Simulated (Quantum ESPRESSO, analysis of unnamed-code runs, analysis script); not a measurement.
## V_Li in Li2O (Fm-3m): levels at two cutoffs (Quantum ESPRESSO)

Aim: the levels and formation energies of V_Li in Li2O (Fm-3m), first at a low plane-wave cutoff, which gives cheap structures, then at a higher one. The model is a cell of 81 host atoms with 1 Li taken out.

Program: Quantum ESPRESSO 7.5. Level of theory: two cutoffs on one cell. Results are calculated unless marked as measured.

### Step 1. Set-up

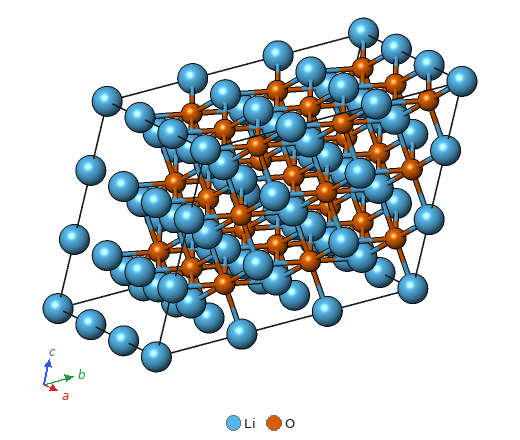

The cell as given, slightly off an axis (lithium blue, oxygen orange). Bonds to atoms that aren't drawn are left out. Some periodic images of atoms are drawn too.

The cell holds 80 atoms: 53 Li and 27 O. Cell: a = 9.719 Å, b = 9.719 Å, c = 9.719 Å, α = 60.0°, β = 60.0°, γ = 60.0°. It derives from Li2O (space group Fm-3m). Nearest the centre at fractional (0.250, 0.583, 0.583): O53 at 1.98 Å, O26 at 1.98 Å, O44 at 1.98 Å, O50 at 1.98 Å, Li25 at 2.29 Å, Li40 at 2.29 Å, Li16 at 2.29 Å, Li22 at 2.29 Å.

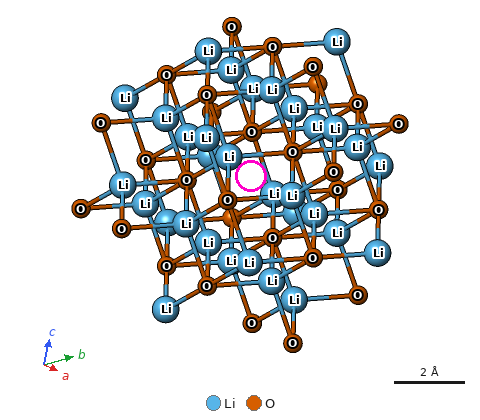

The atoms within 5 Å of the centre. A ring marks the centre wherever it is empty.

Structure file:

```xyz
80
Lattice="0.0000 6.8726 6.8726 6.8726 0.0000 6.8726 6.8726 6.8726 0.0000" Properties=species:S:1:pos:R:3 pbc="T T T"
Li    3.4363    3.4363    3.4363
Li    1.1454    1.1454    1.1454
O     0.0000    0.0000    0.0000
Li    5.7272    5.7272    3.4363
Li    3.4363    3.4363    1.1454
O     2.2909    2.2909    0.0000
Li    8.0180    8.0180    3.4363
Li    5.7272    5.7272    1.1454
O     4.5817    4.5817    0.0000
Li    5.7272    3.4363    5.7272
Li    3.4363    1.1454    3.4363
O     2.2909    0.0000    2.2909
Li    5.7272    3.4363    3.4363
O     4.5817    2.2909    2.2909
Li   10.3089    8.0180    5.7272
Li    8.0180    5.7272    3.4363
O     6.8726    4.5817    2.2909
Li    8.0180    3.4363    8.0180
Li    5.7272    1.1454    5.7272
O     4.5817    0.0000    4.5817
Li   10.3089    5.7272    8.0180
Li    8.0180    3.4363    5.7272
O     6.8726    2.2909    4.5817
Li   12.5997    8.0180    8.0180
Li   10.3089    5.7272    5.7272
O     9.1634    4.5817    4.5817
Li    3.4363    5.7272    5.7272
Li    1.1454    3.4363    3.4363
O     0.0000    2.2909    2.2909
Li    5.7272    8.0180    5.7272
Li    3.4363    5.7272    3.4363
O     2.2909    4.5817    2.2909
Li    8.0180   10.3089    5.7272
Li    5.7272    8.0180    3.4363
O     4.5817    6.8726    2.2909
Li    5.7272    5.7272    8.0180
Li    3.4363    3.4363    5.7272
O     2.2909    2.2909    4.5817
Li    8.0180    8.0180    8.0180
Li    5.7272    5.7272    5.7272
O     4.5817    4.5817    4.5817
Li   10.3089   10.3089    8.0180
Li    8.0180    8.0180    5.7272
O     6.8726    6.8726    4.5817
Li    8.0180    5.7272   10.3089
Li    5.7272    3.4363    8.0180
O     4.5817    2.2909    6.8726
Li   10.3089    8.0180   10.3089
Li    8.0180    5.7272    8.0180
O     6.8726    4.5817    6.8726
Li   12.5997   10.3089   10.3089
Li   10.3089    8.0180    8.0180
O     9.1634    6.8726    6.8726
Li    3.4363    8.0180    8.0180
Li    1.1454    5.7272    5.7272
O     0.0000    4.5817    4.5817
Li    5.7272   10.3089    8.0180
Li    3.4363    8.0180    5.7272
O     2.2909    6.8726    4.5817
Li    8.0180   12.5997    8.0180
Li    5.7272   10.3089    5.7272
O     4.5817    9.1634    4.5817
Li    5.7272    8.0180   10.3089
Li    3.4363    5.7272    8.0180
O     2.2909    4.5817    6.8726
Li    8.0180   10.3089   10.3089
Li    5.7272    8.0180    8.0180
O     4.5817    6.8726    6.8726
Li   10.3089   12.5997   10.3089
Li    8.0180   10.3089    8.0180
O     6.8726    9.1634    6.8726
Li    8.0180    8.0180   12.5997
Li    5.7272    5.7272   10.3089
O     4.5817    4.5817    9.1634
Li   10.3089   10.3089   12.5997
Li    8.0180    8.0180   10.3089
O     6.8726    6.8726    9.1634
Li   12.5997   12.5997   12.5997
Li   10.3089   10.3089   10.3089
O     9.1634    9.1634    9.1634
```

Known beforehand: the electronic dielectric constant, 2.94, and the static one, 7.43, from a response run on this crystal (DFPT, PBEsol, ph.x of Quantum ESPRESSO) at that run's own cell.

The cell's shortest repeat is 9.7 Å.

### Step 2. The charge states at 27 Ry

Each charge needs its own total energy at its own relaxed structure. The first state starts from small random displacements of the atoms near the defect, and the others from the structure of a charge already relaxed. A uniform background keeps charged cells neutral.

Method: Quantum ESPRESSO plane-wave DFT, PBEsol, GBRV 1.5 PBEsol potentials. One state in full; the table below says how the others differ.

The input, pw.in:

```
&CONTROL
  calculation = 'relax'
  prefix = 'pwscf'
  outdir = './tmp'
  pseudo_dir = './pseudo'
  tprnfor = .true.
  disk_io = 'low'
  nstep = 70
  forc_conv_thr = 0.0019
  etot_conv_thr = 0.0001
/
&SYSTEM
  ibrav = 0
  nat = 80
  ntyp = 2
  ecutwfc = 27
  ecutrho = 216
  nbnd = 165
  occupations = 'fixed'
  tot_charge = -1
  nosym = .true.
/
&ELECTRONS
  conv_thr = 8d-08
  electron_maxstep = 100
  mixing_beta = 0.5
/
&IONS
  ion_dynamics = 'bfgs'
/
ATOMIC_SPECIES
Li     6.9400 li_pbesol_v1.4.uspp.F.UPF
O     15.9990 o_pbesol_v1.2.uspp.F.UPF
CELL_PARAMETERS angstrom
   0.0000000000    6.8725859232    6.8725859232
   6.8725859232    0.0000000000    6.8725859232
   6.8725859232    6.8725859232    0.0000000000
ATOMIC_POSITIONS crystal
Li     0.2500000000    0.2500000000    0.2500000000
Li     0.0833333333    0.0833333333    0.0833333333
[... 1 atom line left out ...]
Li     0.2484315119    0.2562658983    0.5806886051
[... 11 atom lines left out ...]
Li     0.0849856185    0.4106793473    0.7505934417
[... 5 atom lines left out ...]
Li     0.0831843477    0.7443465092    0.4210016423
[... 2 atom lines left out ...]
Li     0.0797105010    0.7464070414    0.7542642648
O      0.0022024421    0.6605229948    0.6675042269
[... 12 atom lines left out ...]
Li     0.5792779127    0.5825814983    0.5822467476
Li     0.4203096538    0.4122605159    0.4202068081
[... 2 atom lines left out ...]
Li     0.4175198922    0.4158029292    0.7449329963
O      0.3380372735    0.3291897599    0.6637906725
[... 4 atom lines left out ...]
Li     0.4141879324    0.7454363275    0.4209496933
O      0.3331129893    0.6670949140    0.3280973174
[... 2 atom lines left out ...]
O      0.3392135090    0.6645334846    0.6666347473
[... 26 atom lines left out ...]
O      0.6666666667    0.6666666667    0.6666666667
K_POINTS crystal
1
0.25 0.25 0.25 1.0
```

The input, pp_potential.in:

```
&INPUTPP
  prefix = 'pwscf'
  outdir = './tmp'
  filplot = 'potential.dat'
  plot_num = 11
/
&PLOT
  nfile = 1
  filepp(1) = 'potential.dat'
  iflag = 3
  output_format = 6
  fileout = 'potential.cube'
/
```

On the command line:

```sh
> OMP_NUM_THREADS=1 mpirun -n 4 pw.x -in pw.in > pw.out
> OMP_NUM_THREADS=1 mpirun -n 4 pp.x -in pp_potential.in > pp_potential.out
```

Output:

```text
[shortened: banners, details of potentials and solvers, and blank lines are left out]
     one sub-group per band group will be used
     scalapack distributed-memory algorithm (size of sub-group:  2*  2 procs)
     bravais-lattice index     =            0
     lattice parameter (alat)  =      18.3668  a.u.
     unit-cell volume          =    4381.1400 (a.u.)^3
     number of atoms/cell      =           80
     number of atomic types    =            2
     number of electrons       =       322.00
     number of Kohn-Sham states=          165
     kinetic-energy cutoff     =      27.0000  Ry
     charge density cutoff     =     216.0000  Ry
     scf convergence threshold =      8.0E-08
     mixing beta               =       0.5000
     number of iterations used =            8  plain     mixing
     energy convergence thresh.=      1.0E-04
     force convergence thresh. =      1.9E-03
     Exchange-correlation= SLA  PW   PSX  PSC
                           (   1   4  10   8   0   0   0)
[...]
new trust radius        =       0.0646142996 bohr
[...]
ATOMIC_POSITIONS (crystal)
Li               0.2501189959        0.2498515530        0.2500025256
[...]
Self-consistent Calculation
[...]
k = 0.1768 0.1768 0.1768 ( 10399 PWs)   bands (ev):
   -39.5546 -39.5183 -39.5082 -39.5071 -39.4835 -39.4808 -39.4797 -39.4710
[...]
highest occupied, lowest unoccupied level (ev):     2.7685    8.2337
!    total energy              =   -1637.55718846 Ry
[...]
convergence has been achieved in   7 iterations
     Forces acting on atoms (cartesian axes, Ry/au):
     atom    1 type  1   force =     0.00037972   -0.00083102   -0.00045505
[...]
Total force =     0.005934     Total SCF correction =     0.000026
[...]
bfgs converged in  13 scf cycles and  12 bfgs steps
[...]
End of BFGS Geometry Optimization
     Final energy             =   -1637.5571884614 Ry
[...]
ATOMIC_POSITIONS (crystal)
Li               0.2483519348        0.2497120489        0.2509404080
[...]
JOB DONE.
```

It took 5.1 min on 4 MPI ranks of Arm Neoverse V2, shared host; peak memory 1.2 GiB.

The runs, on 4 MPI ranks of Arm Neoverse V2, shared host:

```tsv
charge	moment held (μB)	k-points	occupations	outcome	force calls	largest force component (eV/Å)	time
−1	no spin	one point at (¼, ¼, ¼)	fixed	converged	13	0.036	5.1 min
+1	no spin	one point at (¼, ¼, ¼)	fixed	not converged	-	-	3.1 min
+1	no spin	one point at (¼, ¼, ¼)	0.01 eV wide	converged	6	0.039	3.3 min
+1	2	one point at (¼, ¼, ¼)	fixed	converged	3	0.046	2.7 min
0	1	one point at (¼, ¼, ¼)	fixed	converged	6	0.044	8.3 min
```

### Step 3. The charge states at 40 Ry

Each charge needs its own total energy at its own relaxed structure. These runs start from structures relaxed at a lower cutoff in the same cell. A uniform background keeps charged cells neutral.

Method: Quantum ESPRESSO plane-wave DFT, PBEsol, GBRV 1.5 PBEsol potentials. One state in full; the table below says how the others differ.

The input, pw.in:

```
&CONTROL
  calculation = 'relax'
  prefix = 'pwscf'
  outdir = './tmp'
  pseudo_dir = './pseudo'
  tprnfor = .true.
  disk_io = 'low'
  nstep = 70
  forc_conv_thr = 0.00097
  etot_conv_thr = 0.0001
/
&SYSTEM
  ibrav = 0
  nat = 80
  ntyp = 2
  ecutwfc = 40
  ecutrho = 324
  nbnd = 165
  occupations = 'fixed'
  tot_charge = -1
  nosym = .true.
/
&ELECTRONS
  conv_thr = 8d-08
  electron_maxstep = 100
  mixing_beta = 0.5
/
&IONS
  ion_dynamics = 'bfgs'
/
ATOMIC_SPECIES
Li     6.9400 li_pbesol_v1.4.uspp.F.UPF
O     15.9990 o_pbesol_v1.2.uspp.F.UPF
CELL_PARAMETERS angstrom
   0.0000000000    6.8725859232    6.8725859232
   6.8725859232    0.0000000000    6.8725859232
   6.8725859232    6.8725859232    0.0000000000
ATOMIC_POSITIONS crystal
Li     0.2483519348    0.2497120489    0.2509404080
Li     0.0832716449    0.0832738669    0.0839412452
[... 13 atom lines left out ...]
Li     0.1004503924    0.4329394955    0.7334374889
[... 4 atom lines left out ...]
Li     0.2516061369    0.9144628190    0.5856554871
Li     0.1009188653    0.7314620411    0.4345896349
[... 2 atom lines left out ...]
Li     0.0995735880    0.7327135414    0.7341307623
O     -0.0151806062    0.6707930507    0.6723083462
[... 12 atom lines left out ...]
Li     0.5812869056    0.5848256123    0.5852379457
Li     0.4000995325    0.4330964832    0.4339101972
[... 2 atom lines left out ...]
Li     0.3996104342    0.4330044976    0.7333757543
O      0.3386226539    0.3172953246    0.6717542529
[... 4 atom lines left out ...]
Li     0.3994837977    0.7329138446    0.4338174363
O      0.3385667679    0.6711981654    0.3179412039
[... 2 atom lines left out ...]
O      0.3382535090    0.6711081726    0.6719030547
[... 26 atom lines left out ...]
O      0.6659799512    0.6667405487    0.6674785218
K_POINTS crystal
1
0.25 0.25 0.25 1.0
```

pp_potential.in is that of step 2.

Output:

```text
[shortened: banners, details of potentials and solvers, and blank lines are left out]
[banner, memory and clock lines left out]
     one sub-group per band group will be used
     bravais-lattice index     =            0
     lattice parameter (alat)  =      18.3668  a.u.
     unit-cell volume          =    4381.1400 (a.u.)^3
     number of atoms/cell      =           80
     number of atomic types    =            2
     number of electrons       =       322.00
     number of Kohn-Sham states=          165
     kinetic-energy cutoff     =      40.0000  Ry
     charge density cutoff     =     324.0000  Ry
     scf convergence threshold =      8.0E-08
     mixing beta               =       0.5000
     number of iterations used =            8  plain     mixing
     energy convergence thresh.=      1.0E-04
     force convergence thresh. =      9.7E-04
     Exchange-correlation= SLA  PW   PSX  PSC
                           (   1   4  10   8   0   0   0)
     nstep                     =           70
[...]
energy             new  =   -1638.4429188443 Ry
     new trust radius        =       0.0016181996 bohr
[...]
ATOMIC_POSITIONS (crystal)
Li               0.2482877225        0.2497423284        0.2509419103
[...]
Self-consistent Calculation
[...]
k = 0.1768 0.1768 0.1768 ( 18717 PWs)   bands (ev):
   -39.5543 -39.5133 -39.5039 -39.5031 -39.4795 -39.4754 -39.4750 -39.4645
[...]
highest occupied, lowest unoccupied level (ev):     2.7522    8.2456
!    total energy              =   -1638.44298171 Ry
[...]
convergence has been achieved in   6 iterations
     Forces acting on atoms (cartesian axes, Ry/au):
     atom    1 type  1   force =     0.00028511   -0.00059437   -0.00033980
[...]
Total force =     0.003639     Total SCF correction =     0.000014
[...]
bfgs converged in   3 scf cycles and   2 bfgs steps
[...]
End of BFGS Geometry Optimization
     Final energy             =   -1638.4429817063 Ry
[...]
ATOMIC_POSITIONS (crystal)
Li               0.2482054589        0.2497804260        0.2509432170
```

The job ended after 2.3 min (4 MPI ranks; peak memory 1.5 GiB; 9.1 min of CPU time).

The runs, on 4 MPI ranks of Arm Neoverse V2, shared host:

```tsv
charge	moment held (μB)	k-points	occupations	outcome	force calls	largest force component (eV/Å)	time
−1	no spin	one point at (¼, ¼, ¼)	fixed	converged	3	0.019	2.3 min
+1	no spin	one point at (¼, ¼, ¼)	0.01 eV wide	converged	5	0.023	5.1 min
+1	2	one point at (¼, ¼, ¼)	fixed	converged	6	0.022	11 min
0	1	one point at (¼, ¼, ¼)	fixed	converged	6	0.021	11 min
```

### Step 4. Corrections

A charged cell interacts with its periodic copies and the background. The energy of a point charge, screened by the host's static dielectric constant, removes the leading part. The potential at far atoms (Gaussian weight of 0.7 Å), less the host's and less the model's, gives a shift, which enters times the charge. Each cutoff has its own host run, band edges and elemental references.

The cutoff of 27 Ry, by state, in eV:

```tsv
charge	moment (μB)	energy over the host, electrons at the valence top	point-charge term	shift at far sites	its spread	correction
−1	0	198.959	0.323	-0.047	0.072	0.370
+1	0	199.207	0.323	-0.264	0.056	0.060
+1	2	199.148	0.323	-0.259	0.059	0.064
0	1	199.039	0.000	-0.154	0.066	0.000
```

The cutoff of 40 Ry, by state, in eV:

```tsv
charge	moment (μB)	energy over the host, electrons at the valence top	point-charge term	shift at far sites	its spread	correction
−1	0	199.000	0.323	-0.048	0.074	0.371
+1	0	199.269	0.323	-0.261	0.055	0.062
+1	2	199.209	0.323	-0.259	0.057	0.065
0	1	199.089	0.000	-0.150	0.065	0.000
```

### Step 5. Side by side

Gap and levels in eV, each from its own valence top; in brackets without the correction:

```tsv
cutoff	gap	(+1/0)	(0/−1)
27 Ry	4.886	-0.174 (-0.109)	0.291 (-0.079)
40 Ry	4.891	-0.184 (-0.119)	0.282 (-0.089)
```

Formation energies in eV, Fermi level at the valence top, the exchanged atoms taken from or given to their elements:

```tsv
charge	27 Ry	40 Ry	difference
+1	3.743	3.757	0.014
0	3.569	3.573	0.004
−1	3.860	3.855	-0.005
```

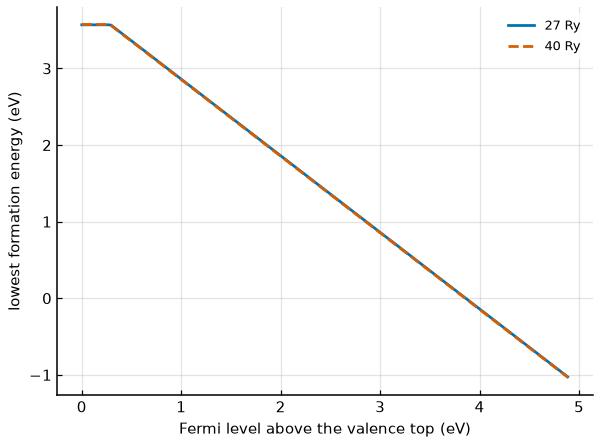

Lowest formation energy against the Fermi level, by cutoff.

### Step 6. Outcome

| Item | Value |
| --- | --- |
| difference in the gap | 0.005 eV |
| largest difference in a level | 0.010 eV |
| largest difference in a formation energy | 0.014 eV |

In words: The corrected levels differ by at most 0.010 eV, at (+1/0), the gaps by 0.005 eV and the formation energies by 0.014 eV. The cutoff of 27 Ry gives (0/−1) at 0.29 eV from the valence top, in doubt (see the remarks), in a gap of 4.89 eV (charges −1 to +1 were run). The cutoff of 40 Ry gives (0/−1) at 0.28 eV from the valence top, in doubt (see the remarks), in a gap of 4.89 eV (charges −1 to +1 were run). From the first structures the second relaxations gained at most 0.002 eV. The remarks that follow take the numbers of the cutoff of 40 Ry. Of the steps between neighbouring charges, (+1/0) (-0.18 eV) lies outside the gap. Where such a step puts a carrier into a host band, it costs more at these k-points than at the band edge (no band-filling term is applied), and its value means little; where the carrier stays bound, the too small gap or a large relaxation puts the step outside. (0/−1) stands at 0.28 eV corrected and at 0.06 eV with the shift of the neutral cell alone; the second value is within 0.25 eV of a band edge or past it. The correction assumes a bound carrier. At charge 0 and +1 the lowest empty level stands within 0.1 eV of the host's valence top or under it, so that hole isn't clearly bound. Under Li-rich conditions the lowest formation energy of the charges run is negative for Fermi levels from 3.86 to 4.89 eV. Under O-rich conditions the lowest formation energy of the charges run is negative for Fermi levels from 1.03 to 4.89 eV. Where the chemical potentials rest on the O2 molecule, as in the limit rich in that element, it is taken at 0 K, with no correction of the binding and no zero-point energy. Core time for the states listed: 1.5 h with the cutoff of 27 Ry, the first from displaced ideal sites and the others chained to it, 1.9 h with the cutoff of 40 Ry from relaxed ones, on shared hosts. Two cutoffs alone don't show that the higher one is converged. Keep in mind: one k-point off the zone centre stands for the whole zone; PBEsol makes the gap too small and tends to spread out bound carriers.

[Logs are printed without paths, hosts, clocks, repeated set-up lines and the standing remarks that a program may print on its own settings, such as how far it seeks lower states.]

[Hosts, paths, dates, database ids (printed as entryN), source tags and the programs' standing remarks are cut or masked in the printed files.]

[Where a table of states has a column of steps, it counts the stored structures, which are thinned; the runs took as many ionic steps or more.]

[For some hosts the program warned that the k-mesh of the response run may be too coarse for force constants and the static dielectric constant; such warnings are not shown here.]
